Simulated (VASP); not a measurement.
# KF: band edges, masses and strain, part 6 of 7

Aim: the gap of KF, the masses at its band edges and their response to strain. The start is a cell from a database of measured crystal structures.

VASP 6.6.1, plane waves and PAW; the level of theory is named at each step.

So far, least gap on mesh and path (eV): step 3 (bands on a dense mesh, PBE) 6.17; step 5 (bands with spin-orbit coupling, PBE, spin-orbit coupling) 6.14; step 8 (bands on the mesh of the strain series, PBE) 6.17; step 10 (bands of the strained cell, strain hydrostatic -0.5 %, PBE) 6.24.

**12. Bands of the strained cell, strain hydrostatic 0.5 %**

Level of this step: PBE; plane waves and PAW (K_sv, F) (VASP).

Contents of INCAR:

```
SYSTEM = KF
PREC = Accurate
ENCUT = 520
EDIFF = 1E-06
NELM = 100
ISMEAR = 0
SIGMA = 0.02
LREAL = .FALSE.
ALGO = Normal
GGA = PE
NBANDS = 20
LORBIT = 11
LWAVE = .FALSE.
LCHARG = .FALSE.
KPAR = 4
ISIF = 2
```

Contents of POSCAR:

```
KF
1.0
    0.0000000000      2.6852092500      2.6852092500
    2.6852092500      0.0000000000      2.6852092500
    2.6852092500      2.6852092500      0.0000000000
K F
1 1
Direct
    0.0000000000      0.0000000000      0.0000000000
    0.5000000000      0.5000000000      0.5000000000
```

Contents of KPOINTS:

```
Automatic mesh
0
Gamma
10 10 10
0 0 0
```

Contents of KPOINTS_OPT:

```
Line mode
16
Line-mode
Reciprocal
  0.00000000   0.00000000   0.00000000 GAMMA
  0.50000000   0.00000000   0.50000000 X

  0.50000000   0.00000000   0.50000000 X
  0.50000000   0.25000000   0.75000000 W

  0.50000000   0.25000000   0.75000000 W
  0.37500000   0.37500000   0.75000000 K

  0.37500000   0.37500000   0.75000000 K
  0.00000000   0.00000000   0.00000000 GAMMA

  0.00000000   0.00000000   0.00000000 GAMMA
  0.50000000   0.50000000   0.50000000 L

  0.50000000   0.50000000   0.50000000 L
  0.62500000   0.25000000   0.62500000 U

  0.62500000   0.25000000   0.62500000 U
  0.50000000   0.25000000   0.75000000 W

  0.50000000   0.25000000   0.75000000 W
  0.50000000   0.50000000   0.50000000 L

  0.50000000   0.50000000   0.50000000 L
  0.37500000   0.37500000   0.75000000 K

  0.62500000   0.25000000   0.62500000 U
  0.50000000   0.00000000   0.50000000 X
```

The projector-augmented-wave data sets are K_sv and F (PBE family, release 64).

Launch:

```
mpirun -np 4 vasp_std
```

Output:

```text
[... set-up lines as in an earlier step ...]
 entering main loop
       N       E                     dE             d eps       ncg     rms          rms(c)
DAV:   1     0.111297849050E+03    0.11130E+03   -0.76477E+03  1880   0.765E+02
DAV:   2    -0.546613824455E+01   -0.11676E+03   -0.10674E+03  2192   0.232E+02
DAV:   3    -0.945537359638E+01   -0.39892E+01   -0.39639E+01  2532   0.372E+01
DAV:   4    -0.956117591673E+01   -0.10580E+00   -0.10575E+00  2548   0.555E+00
[...]
DAV:  11    -0.829490976683E+01   -0.66183E-04   -0.62005E-05  2124   0.662E-02    0.257E-02
DAV:  12    -0.829491220160E+01   -0.24348E-05   -0.63599E-06  2148   0.253E-02    0.343E-03
DAV:  13    -0.829491271817E+01   -0.51657E-06   -0.16445E-06  2076   0.974E-03
   1 F= -.82949127E+01 E0= -.82949127E+01  d E =-.105269E-39
 Start KPOINTS_OPT (optional k-point list driver)
k-point batch [1-47\160]
       N       E                     dE             ncg
DAV:   1    -0.361463276190E+04   -0.28256E+05     1880
DAV:   2    -0.893504908319E+04   -0.53204E+04     2288
DAV:   3    -0.911982017800E+04   -0.18477E+03     2496
DAV:   4    -0.912470793366E+04   -0.48878E+01     2536
DAV:   5    -0.912477137472E+04   -0.63441E-01     2524
DAV:   6    -0.912477309997E+04   -0.17252E-02     2516
DAV:   7    -0.912477318874E+04   -0.88768E-04     2196
DAV:   8    -0.912477319264E+04   -0.39090E-05     1544
DAV:   9    -0.912477319283E+04   -0.18835E-06     1504
[...]
k-point batch [142-160\160]
       N       E                     dE             ncg
DAV:   1     0.143379899607E+05   -0.13141E+05      760
DAV:   2     0.122289481355E+05   -0.21090E+04      880
DAV:   3     0.121568354668E+05   -0.72113E+02     1060
DAV:   4     0.121549248079E+05   -0.19107E+01      988
DAV:   5     0.121548980059E+05   -0.26802E-01     1032
DAV:   6     0.121548971344E+05   -0.87147E-03      996
DAV:   7     0.121548970845E+05   -0.49909E-04      892
DAV:   8     0.121548970836E+05   -0.84548E-06      600
```

It took 28 s on 4 MPI ranks of AMD EPYC 7R43, shared host; peak memory 0.65 GiB; 1.8 min of CPU time.

OUTCAR, selected parts (step 12):

```text
  Total        0.2127543      0.2127543      0.2127543      0.0000000      0.0000000     -0.0000000
  in kB        8.8028766      8.8028766      8.8028766      0.0000000      0.0000000     -0.0000000
  external PRESSURE =       8.8028766 kB  Pullay stress =       0.0000000 kB

 POSITION                                       TOTAL-FORCE (eV/Angst)
 -----------------------------------------------------------------------------------
      0.00000      0.00000      0.00000        -0.000000     -0.000000     -0.000000
      2.68521      2.68521      2.68521         0.000000      0.000000      0.000000
 -----------------------------------------------------------------------------------
    total drift:                                0.000000      0.000000      0.000000

  FREE ENERGIE OF THE ION-ELECTRON SYSTEM (eV)
  ---------------------------------------------------
  free  energy   TOTEN  =        -8.2949127182 eV

  energy  without entropy=       -8.2949127182  energy(sigma->0) =       -8.29491272

[... 2 parts as in an earlier step ...]

[... 1 further part left out ...]
[key lines of the parts left out:]
E-fermi :  -2.6627
```

The run ends at a pressure of 0.88 GPa.

**13. Strained cell, atoms relaxed, strain along x -0.5 %**

INCAR: that of step 12 with these lines changed.

```diff
@@ -10,3 +10,3 @@
 GGA = PE
-NBANDS = 20
+NBANDS = 14
 LORBIT = 11
@@ -15,2 +15,5 @@
 KPAR = 4
+IBRION = 2
+NSW = 30
 ISIF = 2
+EDIFFG = -0.003
```

Contents of POSCAR:

```
KF
1.0
    0.0000000000      2.6718500000      2.6718500000
    2.6584907500      0.0000000000      2.6718500000
    2.6584907500      2.6718500000      0.0000000000
K F
1 1
Direct
    0.0000000000      0.0000000000      0.0000000000
    0.5000000000      0.5000000000      0.5000000000
```

KPOINTS is that of step 12.

Launch:

```
mpirun -np 4 vasp_std
```

Output:

```text
[... set-up lines as in an earlier step ...]
 entering main loop
       N       E                     dE             d eps       ncg     rms          rms(c)
DAV:   1     0.111934096639E+03    0.11193E+03   -0.84013E+03  2856   0.111E+03
DAV:   2    -0.483319573634E+01   -0.11677E+03   -0.10770E+03  3738   0.298E+02
DAV:   3    -0.942514737626E+01   -0.45920E+01   -0.45717E+01  3656   0.533E+01
DAV:   4    -0.954878629011E+01   -0.12364E+00   -0.12361E+00  3878   0.811E+00
[...]
DAV:  11    -0.828793597704E+01   -0.14799E-03   -0.16102E-04  3072   0.103E-01    0.183E-02
DAV:  12    -0.828793093889E+01    0.50382E-05   -0.22305E-05  3516   0.422E-02    0.451E-03
DAV:  13    -0.828793119914E+01   -0.26025E-06   -0.36715E-06  3024   0.170E-02
   1 F= -.82879312E+01 E0= -.82879312E+01  d E =-.828793E+01
[...]
reached required accuracy - stopping structural energy minimisation
```

Elapsed: 14 s, on 4 MPI ranks; peak memory 0.66 GiB.

OUTCAR, selected parts (step 13):

```text
  Total        0.4261862      0.3527990      0.3527990      0.0000000      0.0000000      0.0000000
  in kB       17.9895642     14.8918501     14.8918501      0.0000000      0.0000000      0.0000000
  external PRESSURE =      15.9244215 kB  Pullay stress =       0.0000000 kB

 POSITION                                       TOTAL-FORCE (eV/Angst)
 -----------------------------------------------------------------------------------
      0.00000      0.00000      0.00000        -0.000000      0.000000     -0.000000
      2.65849      2.67185      2.67185         0.000000      0.000000      0.000000
 -----------------------------------------------------------------------------------
    total drift:                                0.000000      0.000000      0.000000

  FREE ENERGIE OF THE ION-ELECTRON SYSTEM (eV)
  ---------------------------------------------------
  free  energy   TOTEN  =        -8.2879311991 eV

  energy  without entropy=       -8.2879311991  energy(sigma->0) =       -8.28793120

[... 1 part as in an earlier step ...]

[... 3 further parts left out ...]
[key lines of the parts left out:]
E-fermi :  -2.6088
```

The run keeps the 16 symmetry operations of its start, so it cannot find a distortion of lower symmetry.

The forces vanish from the start, and no atom moves.

**14. Bands of the strained cell, strain along x -0.5 %**

INCAR: that of step 13 with these lines changed.

```diff
@@ -10,3 +10,3 @@
 GGA = PE
-NBANDS = 14
+NBANDS = 20
 LORBIT = 11
@@ -15,5 +15,2 @@
 KPAR = 4
-IBRION = 2
-NSW = 30
 ISIF = 2
-EDIFFG = -0.003
```

POSCAR is that of step 13.

KPOINTS is that of step 13.

Contents of KPOINTS_OPT:

```
Line mode
16
Line-mode
Reciprocal
  0.00000000   0.00000000   0.00000000 GAMMA
  0.50000000   0.00000000   0.50000000 X

  0.50000000   0.00000000   0.50000000 X
  0.75251888   0.25251888   0.50000000 Y

  0.75251888   0.25251888   0.50000000 Y
  0.75251888   0.37625944   0.37625944 S

  0.75251888   0.37625944   0.37625944 S
  0.00000000   0.00000000   0.00000000 GAMMA

  0.00000000   0.00000000   0.00000000 GAMMA
  0.00000000  -0.50000000  -0.50000000 Z

  0.00000000  -0.50000000  -0.50000000 Z
  0.24748112  -0.37625944  -0.37625944 S1

  0.24748112  -0.37625944  -0.37625944 S1
  0.50000000   0.00000000   0.00000000 N

  0.50000000   0.00000000   0.00000000 N
  0.50000000  -0.25000000   0.25000000 P

  0.50000000  -0.25000000   0.25000000 P
  0.24748112  -0.50000000  -0.25251888 Y1

  0.24748112  -0.50000000  -0.25251888 Y1
  0.00000000  -0.50000000  -0.50000000 Z

  0.50000000   0.00000000   0.50000000 X
  0.50000000  -0.25000000   0.25000000 P
```

Launch:

```
mpirun -np 4 vasp_std
```

Output:

```text
[... set-up lines as in an earlier step ...]
 entering main loop
       N       E                     dE             d eps       ncg     rms          rms(c)
DAV:   1     0.109498103787E+03    0.10950E+03   -0.78243E+03  4096   0.777E+02
DAV:   2    -0.550652071708E+01   -0.11500E+03   -0.10496E+03  4772   0.231E+02
DAV:   3    -0.945106588527E+01   -0.39445E+01   -0.39191E+01  5540   0.375E+01
DAV:   4    -0.954866428842E+01   -0.97598E-01   -0.97564E-01  5408   0.543E+00
[...]
DAV:  11    -0.828792863599E+01   -0.64991E-04   -0.60424E-05  4596   0.658E-02    0.259E-02
DAV:  12    -0.828793073418E+01   -0.20982E-05   -0.62758E-06  4640   0.253E-02    0.342E-03
DAV:  13    -0.828793127306E+01   -0.53889E-06   -0.16159E-06  4580   0.970E-03
   1 F= -.82879313E+01 E0= -.82879313E+01  d E =-.359997E-55
 Start KPOINTS_OPT (optional k-point list driver)
k-point batch [1-102\176]
       N       E                     dE             ncg
DAV:   1    -0.752051584843E+04   -0.56617E+05     4080
DAV:   2    -0.192539603310E+05   -0.11733E+05     4908
DAV:   3    -0.196485683364E+05   -0.39461E+03     5432
DAV:   4    -0.196591885554E+05   -0.10620E+02     5556
DAV:   5    -0.196592991218E+05   -0.11057E+00     5464
DAV:   6    -0.196593016489E+05   -0.25270E-02     5544
DAV:   7    -0.196593017714E+05   -0.12250E-03     4712
DAV:   8    -0.196593017775E+05   -0.60702E-05     3544
DAV:   9    -0.196593017778E+05   -0.30460E-06     3216
k-point batch [103-176\176]
       N       E                     dE             ncg
DAV:   1     0.112358293509E+05   -0.50375E+05     2960
DAV:   2     0.276969851307E+04   -0.84661E+04     3632
DAV:   3     0.248076526555E+04   -0.28893E+03     4044
DAV:   4     0.247383615633E+04   -0.69291E+01     3800
DAV:   5     0.247372302230E+04   -0.11313E+00     3952
DAV:   6     0.247371904829E+04   -0.39740E-02     3768
DAV:   7     0.247371884669E+04   -0.20160E-03     3416
DAV:   8     0.247371883966E+04   -0.70349E-05     2308
DAV:   9     0.247371883927E+04   -0.38814E-06     2268
```

It took 38 s on 4 MPI ranks; peak memory 0.89 GiB; 2.5 min of CPU time.

OUTCAR, selected parts (step 14):

```text
  Total        0.4256632      0.3522879      0.3522879      0.0000000      0.0000000      0.0000000
  in kB       17.9674885     14.8702748     14.8702748      0.0000000      0.0000000      0.0000000
  external PRESSURE =      15.9026794 kB  Pullay stress =       0.0000000 kB

 POSITION                                       TOTAL-FORCE (eV/Angst)
 -----------------------------------------------------------------------------------
      0.00000      0.00000      0.00000         0.000000      0.000000      0.000000
      2.65849      2.67185      2.67185         0.000000      0.000000     -0.000000
 -----------------------------------------------------------------------------------
    total drift:                                0.000000      0.000000      0.000000

  FREE ENERGIE OF THE ION-ELECTRON SYSTEM (eV)
  ---------------------------------------------------
  free  energy   TOTEN  =        -8.2879312731 eV

  energy  without entropy=       -8.2879312731  energy(sigma->0) =       -8.28793127

[... 1 part as in an earlier step ...]

[... 2 further parts left out ...]
[key lines of the parts left out:]
E-fermi :  -2.5698
```

The run ends at a pressure of 1.59 GPa.

**15. Strained cell, atoms relaxed, strain along x 0.5 %**

INCAR: that of step 14 with these lines changed.

```diff
@@ -10,3 +10,3 @@
 GGA = PE
-NBANDS = 20
+NBANDS = 14
 LORBIT = 11
@@ -15,2 +15,5 @@
 KPAR = 4
+IBRION = 2
+NSW = 30
 ISIF = 2
+EDIFFG = -0.003
```

Contents of POSCAR:

```
KF
1.0
    0.0000000000      2.6718500000      2.6718500000
    2.6852092500      0.0000000000      2.6718500000
    2.6852092500      2.6718500000      0.0000000000
K F
1 1
Direct
    0.0000000000      0.0000000000      0.0000000000
    0.5000000000      0.5000000000      0.5000000000
```

KPOINTS is that of step 14.

Launch:

```
mpirun -np 4 vasp_std
```

Output:

```text
[... set-up lines as in an earlier step ...]
 entering main loop
       N       E                     dE             d eps       ncg     rms          rms(c)
DAV:   1     0.113675285145E+03    0.11368E+03   -0.84609E+03  2856   0.112E+03
DAV:   2    -0.464838434396E+01   -0.11832E+03   -0.10853E+03  3628   0.299E+02
DAV:   3    -0.940485542138E+01   -0.47565E+01   -0.47354E+01  3710   0.545E+01
DAV:   4    -0.955540176209E+01   -0.15055E+00   -0.15051E+00  3832   0.851E+00
[...]
DAV:  11    -0.829179905058E+01   -0.15067E-03   -0.16597E-04  3096   0.103E-01    0.184E-02
DAV:  12    -0.829179360294E+01    0.54476E-05   -0.23314E-05  3534   0.421E-02    0.433E-03
DAV:  13    -0.829179395505E+01   -0.35210E-06   -0.39110E-06  3018   0.173E-02
   1 F= -.82917940E+01 E0= -.82917940E+01  d E =-.829179E+01
[...]
reached required accuracy - stopping structural energy minimisation
```

It took 15 s on 4 MPI ranks; peak memory 0.64 GiB; 56 s of CPU time.

From OUTCAR (step 15):

```text
  Total        0.2470199      0.3155064      0.3155064      0.0000000      0.0000000      0.0000000
  in kB       10.3231042     13.1851918     13.1851918      0.0000000      0.0000000      0.0000000
  external PRESSURE =      12.2311626 kB  Pullay stress =       0.0000000 kB

 POSITION                                       TOTAL-FORCE (eV/Angst)
 -----------------------------------------------------------------------------------
      0.00000      0.00000      0.00000         0.000000      0.000000      0.000000
      2.68521      2.67185      2.67185         0.000000     -0.000000     -0.000000
 -----------------------------------------------------------------------------------
    total drift:                                0.000000      0.000000      0.000000

  FREE ENERGIE OF THE ION-ELECTRON SYSTEM (eV)
  ---------------------------------------------------
  free  energy   TOTEN  =        -8.2917939550 eV

  energy  without entropy=       -8.2917939550  energy(sigma->0) =       -8.29179396

[... 2 parts as in an earlier step ...]

[... 2 further parts left out ...]
[key lines of the parts left out:]
E-fermi :  -2.7054
```

The forces vanish from the start, and no atom moves.

**16. Bands of the strained cell, strain along x 0.5 %**

INCAR: that of step 15 with these lines changed.

```diff
@@ -10,3 +10,3 @@
 GGA = PE
-NBANDS = 14
+NBANDS = 20
 LORBIT = 11
@@ -15,5 +15,2 @@
 KPAR = 4
-IBRION = 2
-NSW = 30
 ISIF = 2
-EDIFFG = -0.003
```

POSCAR is that of step 15.

KPOINTS is that of step 15.

Contents of KPOINTS_OPT:

```
Line mode
16
Line-mode
Reciprocal
  0.00000000   0.00000000   0.00000000 GAMMA
  0.50000000   0.00000000   0.50000000 X

  0.50000000   0.00000000   0.50000000 X
  0.25248137  -0.24751863   0.50000000 Y

  0.25248137  -0.24751863   0.50000000 Y
  0.00000000  -0.37375931   0.37375931 S

  0.00000000  -0.37375931   0.37375931 S
  0.00000000   0.00000000   0.00000000 GAMMA

  0.00000000   0.00000000   0.00000000 GAMMA
  0.00000000   0.50000000   0.50000000 Z

  0.00000000   0.50000000   0.50000000 Z
  0.00000000   0.37375931   0.62624069 S1

  0.00000000   0.37375931   0.62624069 S1
  0.00000000   0.00000000   0.50000000 N

  0.00000000   0.00000000   0.50000000 N
  0.50000000   0.25000000   0.75000000 P

  0.50000000   0.25000000   0.75000000 P
  0.25248137   0.50000000   0.75248137 Y1

  0.25248137   0.50000000   0.75248137 Y1
  0.00000000   0.50000000   0.50000000 Z

  0.50000000   0.00000000   0.50000000 X
  0.50000000   0.25000000   0.75000000 P
```

Launch:

```
mpirun -np 4 vasp_std
```

Output:

```text
[... set-up lines as in an earlier step ...]
 entering main loop
       N       E                     dE             d eps       ncg     rms          rms(c)
DAV:   1     0.109105896510E+03    0.10911E+03   -0.78589E+03  4088   0.779E+02
DAV:   2    -0.556656316705E+01   -0.11467E+03   -0.10500E+03  4812   0.231E+02
DAV:   3    -0.945219771178E+01   -0.38856E+01   -0.38599E+01  5584   0.372E+01
DAV:   4    -0.955543910150E+01   -0.10324E+00   -0.10320E+00  5384   0.540E+00
[...]
DAV:  11    -0.829179087099E+01   -0.65192E-04   -0.60787E-05  4632   0.658E-02    0.257E-02
DAV:  12    -0.829179347289E+01   -0.26019E-05   -0.62197E-06  4640   0.250E-02    0.339E-03
DAV:  13    -0.829179397603E+01   -0.50314E-06   -0.16091E-06  4604   0.964E-03
   1 F= -.82917940E+01 E0= -.82917940E+01  d E =-.961371E-26
 Start KPOINTS_OPT (optional k-point list driver)
k-point batch [1-102\176]
       N       E                     dE             ncg
DAV:   1    -0.765044033635E+04   -0.57065E+05     4088
DAV:   2    -0.193219471879E+05   -0.11672E+05     4912
DAV:   3    -0.197150457740E+05   -0.39310E+03     5564
DAV:   4    -0.197253842763E+05   -0.10339E+02     5568
DAV:   5    -0.197255069599E+05   -0.12268E+00     5444
DAV:   6    -0.197255110278E+05   -0.40679E-02     5548
DAV:   7    -0.197255112532E+05   -0.22540E-03     4696
DAV:   8    -0.197255112585E+05   -0.53032E-05     3580
DAV:   9    -0.197255112588E+05   -0.24852E-06     3172
k-point batch [103-176\176]
       N       E                     dE             ncg
DAV:   1     0.109237161248E+05   -0.51174E+05     2968
DAV:   2     0.266525088016E+04   -0.82585E+04     3640
DAV:   3     0.237313809321E+04   -0.29211E+03     4000
DAV:   4     0.236528406966E+04   -0.78540E+01     3828
DAV:   5     0.236516714097E+04   -0.11693E+00     4000
DAV:   6     0.236516389147E+04   -0.32495E-02     3852
DAV:   7     0.236516377666E+04   -0.11481E-03     3412
DAV:   8     0.236516377111E+04   -0.55575E-05     2236
DAV:   9     0.236516377087E+04   -0.23796E-06     2264
```

Wall time 40 s (4 MPI ranks); peak memory 0.87 GiB; 2.6 min of CPU time.

OUTCAR, selected parts (step 16):

```text
  Total        0.2482207      0.3166881      0.3166881     -0.0000000      0.0000000     -0.0000000
  in kB       10.3732861     13.2345776     13.2345776     -0.0000000      0.0000000     -0.0000000
  external PRESSURE =      12.2808138 kB  Pullay stress =       0.0000000 kB

 POSITION                                       TOTAL-FORCE (eV/Angst)
 -----------------------------------------------------------------------------------
      0.00000      0.00000      0.00000        -0.000000     -0.000000      0.000000
      2.68521      2.67185      2.67185         0.000000      0.000000     -0.000000
 -----------------------------------------------------------------------------------
    total drift:                                0.000000      0.000000      0.000000

  FREE ENERGIE OF THE ION-ELECTRON SYSTEM (eV)
  ---------------------------------------------------
  free  energy   TOTEN  =        -8.2917939760 eV

  energy  without entropy=       -8.2917939760  energy(sigma->0) =       -8.29179398

[... 2 parts as in an earlier step ...]

[... 1 further part left out ...]
[key lines of the parts left out:]
E-fermi :  -2.6746
```

Within 0.02 Å the cell has space group Fm-3m; at a tight tolerance a small distortion makes it I4/mmm.

The electronic bands at the labelled points (eV, zero at the valence-band top; v1 is the highest filled band, c1 the lowest empty one):

| point | v3 | v2 | v1 | c1 | c2 | c3 | c4 |
| --- | --- | --- | --- | --- | --- | --- | --- |
| Γ | -0.01 | 0.00 | 0.00 | 6.14 | 10.64 | 10.67 | 10.67 |
| X | -0.21 | -0.07 | -0.06 | 8.19 | 10.27 | 11.78 | 13.58 |
| Y | -0.41 | -0.18 | -0.17 | 9.68 | 9.75 | 11.16 | 13.39 |
| S | -0.34 | -0.21 | -0.20 | 8.96 | 10.67 | 11.05 | 13.58 |
| Γ | -0.01 | 0.00 | 0.00 | 6.14 | 10.64 | 10.67 | 10.67 |
| Z | -0.23 | -0.06 | -0.06 | 8.21 | 10.27 | 11.74 | 13.58 |
| S1 | -0.34 | -0.21 | -0.20 | 8.96 | 10.67 | 11.05 | 13.58 |
| N | -0.79 | -0.35 | -0.34 | 9.04 | 10.57 | 12.03 | 12.06 |
| P | -0.40 | -0.16 | -0.16 | 9.70 | 9.70 | 11.18 | 13.32 |
| Y1 | -0.41 | -0.18 | -0.17 | 9.68 | 9.75 | 11.16 | 13.39 |
| Z | -0.23 | -0.06 | -0.06 | 8.21 | 10.27 | 11.74 | 13.58 |
| jump to X | -0.21 | -0.07 | -0.06 | 8.19 | 10.27 | 11.78 | 13.58 |
| P | -0.40 | -0.16 | -0.16 | 9.70 | 9.70 | 11.18 | 13.32 |

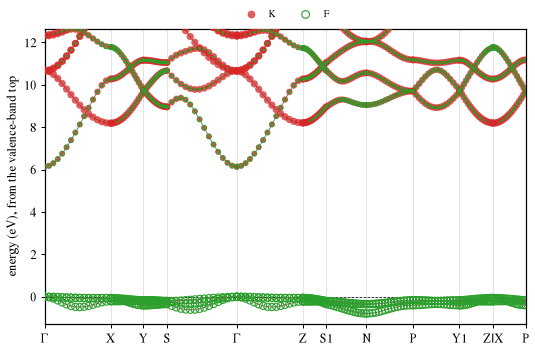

Electronic bands along the path; dots are coloured as in the legend, and their area grows with the weight.

For the least gap on mesh and path, step 8 gave 6.17 eV; this run, with strain along x 0.5 %, gives 6.14 eV.

**17. Deformation of the gap**

This step: gap under strain, PBE; plane waves and PAW (VASP 6.6.1).

The slopes are differences of the gaps above.

Derived from the runs above.

Linear strain along the axis, or along all three; slopes differ where strain splits an edge or moves it to another point. Gap under strain:

| strain | gap at -0.5 % (eV) | gap unstrained (eV) | gap at +0.5 % (eV) | slope under compression (eV per unit strain) | slope under tension (eV per unit strain) |
| --- | --- | --- | --- | --- | --- |
| hydrostatic | 6.245 | 6.165 | 6.087 | -15.88 | -15.56 |
| along x | 6.186 | 6.165 | 6.136 | -4.2 | -5.74 |

[end of part 6 of 7]

[Lines on the potential files, build, host, timing and source positions are cut from VASP's logs without a mark.]

[Logs are printed without paths, hosts, clocks, repeated set-up lines and the standing remarks that a program may print on its own settings, such as how far it seeks lower states.]

[Hosts, paths, dates, database ids (printed as entryN), source tags and the programs' standing remarks are cut or masked in the printed files.]

[In band tables of VASP the shares of atoms and orbitals are scaled to a sum of 1 inside the atoms' spheres.]
